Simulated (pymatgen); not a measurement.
# Site occupancy in a powder pattern: Al for Fe in K₃NaFeCl₆

K₃NaFeCl₆, trigonal, space group R3̄c (No. 167), with a = 12.024 Å and c = 13.852 Å. Kinematic patterns for Mo Kα radiation (0.7107 Å), with 30 %, 40 % and 50 % of the Fe atoms replaced at random by Al. Each pattern is scaled to its strongest line.

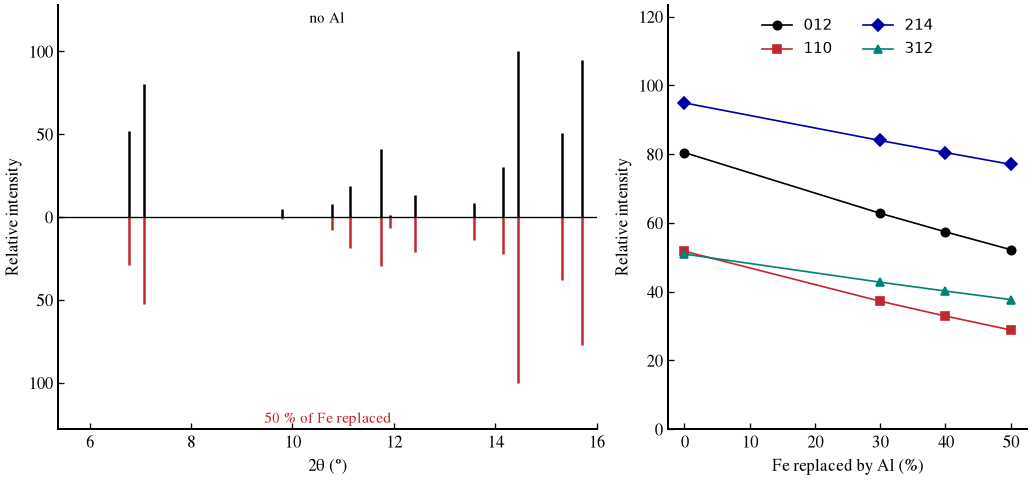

(012) at 7.07° changes most, from 80 % of the strongest line to 52 %. Al has 13 electrons, Fe 26, so the site scatters X-rays less strongly, and lines in which it adds to or cancels the other atoms grow or fade. The cell was kept fixed, so the lines stay where they are; in a real solid solution the lattice constants would change too and shift them.

Unless a measurement is named, the values are calculated.

Wall times of the underlying runs (pymatgen, X-ray powder pattern, K3NaFeCl6): 4 runs, 1.1 to 1.2 s each, on 1 thread of Arm Neoverse V2, shared host.
